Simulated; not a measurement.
# MnS: what the fields show

The calculation's input:

```
crystal:
  lattice:
    - [1.8299960138, 1.0565486912, 2.9709202777]
    - [-1.8299960138, 1.0565486912, 2.9709202777]
    - [0.0, -2.1130973823, 2.9709202777]
  atoms:
    - { symbol: Mn, position: [0.0, 0.0, 0.0], spin: 4.0 }
    - { symbol: S, position: [0.5, 0.5, 0.5] }
hamiltonian:
  xc:
    exchange: pbe
    correlation: pbe
    exx: { coeff: 0.5, omega: 0.2078699 }
  pseudopotentials: { kind: paw }
magnetization:
  spin_polarized: true
kpoints:
  mp_grid: { grid: [5, 5, 5] }
scf:
  occupations: { method: fermi_dirac, width: 0.05 }
output:
  forces: true
  stress: true
  eigenvalues: true
  write_density: true
  write_potential: true
  elf: true
  volumetric_format: npy
```

Command:

```sh
dft run input.yaml --threads 2 --pin off --max-ram 5632MiB --backend cpu --events-out ev --progress --plain --runs-dir out
```

Below, planes, directions and counts refer to the conventional cell (a = 3.66 Å, b = 3.66 Å, c = 8.91 Å, α = 90.00°, β = 90.00°, γ = 120.00°).

Space group R-3m; a structure from a database of computed crystals, not necessarily the ambient phase; computed pressure about 5 GPa in this cell; spin-polarised.

All numbers below come from Kohn-Sham DFT of a periodic cell, HSE06 form with a typed share of exact exchange, built-in PAW.

Core electrons are frozen (PAW), and the valence fields are smoothed inside the atomic spheres.

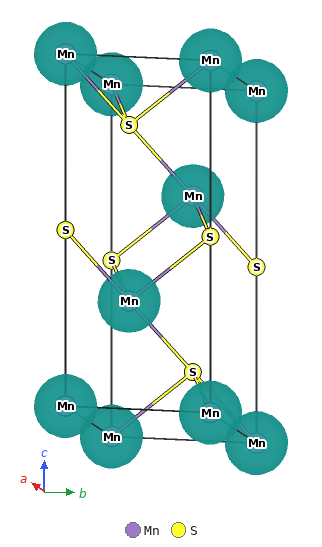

Figure 1. Isosurface of the magnetisation density (up minus down) at +0.5 e/Å³ (teal), seen at an oblique angle. Sticks mark near contacts.

**Which atoms carry the moments, and with what signs?**

The spin density sits on Mn: +4.6 μB (×3) in one cell of 6 atoms, with smaller moments on other sites: S (up to +0.12 μB): parallel moments, as they must be, since the calculation's own cell holds one magnetic site. The cell of the calculation (2 atoms) carries 5.0 μB of net spin moment.

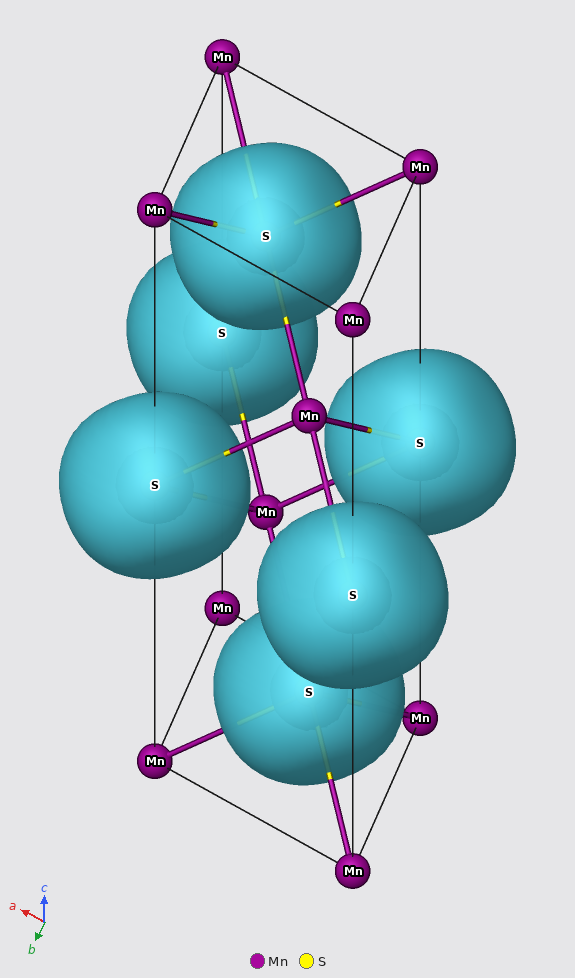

Figure 2. Isosurface of the ELF at 0.65 (cyan), seen at an oblique angle. Only the valence region is drawn (cores and ρ < 0.01 e/Å³ removed). Sticks mark near contacts.

**Describe the localisation domains.**

At this value the surface marks out three regions wrapped around S (the valence shell of each), counted in one cell of 6 atoms. Regions shared between cells count once. Along the contacts the grid gives the following. Mn–S (2.58 Å): the ELF peaks at about 0.85 in the valence shell of S, 0.8 Å from its nucleus, and is about 0.40 at the midpoint.

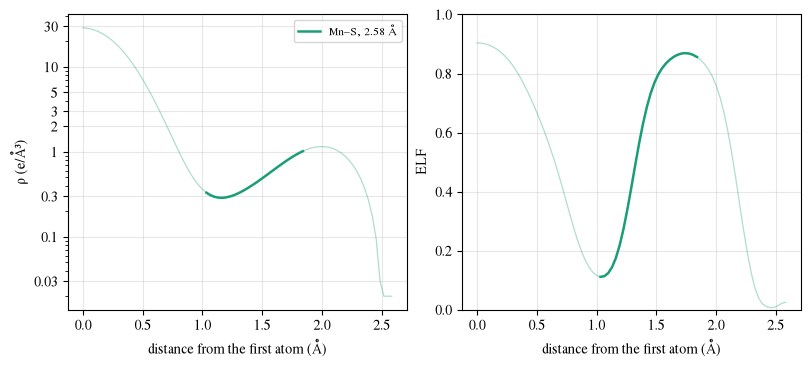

Figure 3. Valence electron density and electron localisation function along straight lines between neighbouring atoms. Thin, pale parts lie inside the atomic spheres.

**What can be read from the curves?**

Mn–S (2.58 Å): the density is about 0.32 e/Å³ at the midpoint, with its minimum of 0.29 e/Å³ about 1.2 Å from Mn; the ELF peaks at about 0.85 in the valence shell of S, 0.8 Å from its nucleus, and is about 0.40 at the midpoint.

**Does the calculation give a band gap?**

It is gapped, with a Kohn–Sham gap of 2.8 eV on the k-point mesh (the band edges may lie off the mesh, which would make the gap smaller).

Run time: the run behind this (2 atoms in its input) needed 24 s on 2 threads of Arm Neoverse V2, with a peak memory of 0.77 GiB. The host was shared with other jobs. The program was a development build.
